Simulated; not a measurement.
# Neighbours in Al, shell by shell

Al, cubic, space group Im3̄m (No. 229), a = 3.211 Å. This is the relaxed structure, by PBEsol.

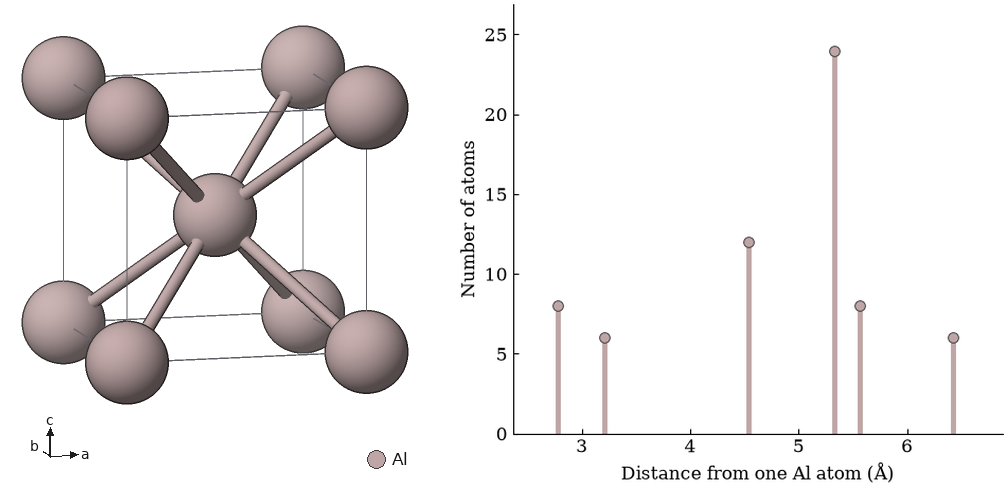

Counting outward from one Al, the atoms come in shells: 8 Al at 2.78 Å, 6 Al at 3.21 Å, 12 Al at 4.54 Å and 24 Al at 5.33 Å. Eight nearest neighbours with six more only 15 % farther out mark a body-centred cubic lattice. A pair distribution function has its peaks at these distances, each broadened by the atoms' motion.

```
distance (Å)  element  atoms
       2.781       Al      8
       3.211       Al      6
       4.541       Al     12
       5.325       Al     24
       5.562       Al      8
       6.422       Al      6
```

Al normally takes another structure (Fm3̄m).

The underlying crystal structure is not the ambient form of Al, or its cell was measured under non-ambient conditions.

Cost of the run (cell relaxation, PBEsol, Al, 1 atom, k-mesh 16×16×16, cutoff 544.2 eV): 1.2 s of wall time on 4 threads of Arm Neoverse V2, shared host.
